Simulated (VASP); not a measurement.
# Where the states of Ta₂Se lie

Ta₂Se (space group P4/nmm, No. 129); a = 3.382 Å and c = 10.267 Å. An r²SCAN calculation by VASP (10 × 10 × 4 k-points). Zero is the Fermi level.

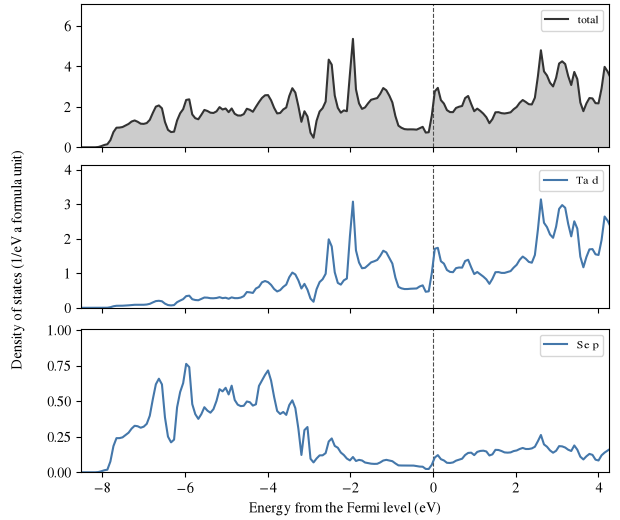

The density of states at the Fermi level is 2.3 per eV and formula unit; within 0.3 eV of it the states are mostly Ta d (about 60 %). The filled states reach without a break from zero down to about −8.0 eV and hold 14 electrons a formula unit; taken together they are a mix of Ta d (35 %) and Se p (15 %). The run's other 14 electrons a formula unit lie deeper. Shares are parts of the total, and like the curves by orbital they count only what lies inside spheres round the atoms. Spin–orbit coupling is left out; with Ta in the crystal it would split and shift some of these bands.

The run (VASP, SCF and DOS, r2SCAN, Ta2Se, 6 atoms, k-mesh 10×10×4, cutoff 400 eV) took 88 s on 4 MPI ranks of Intel Xeon 6975P-C (Granite Rapids), shared host.
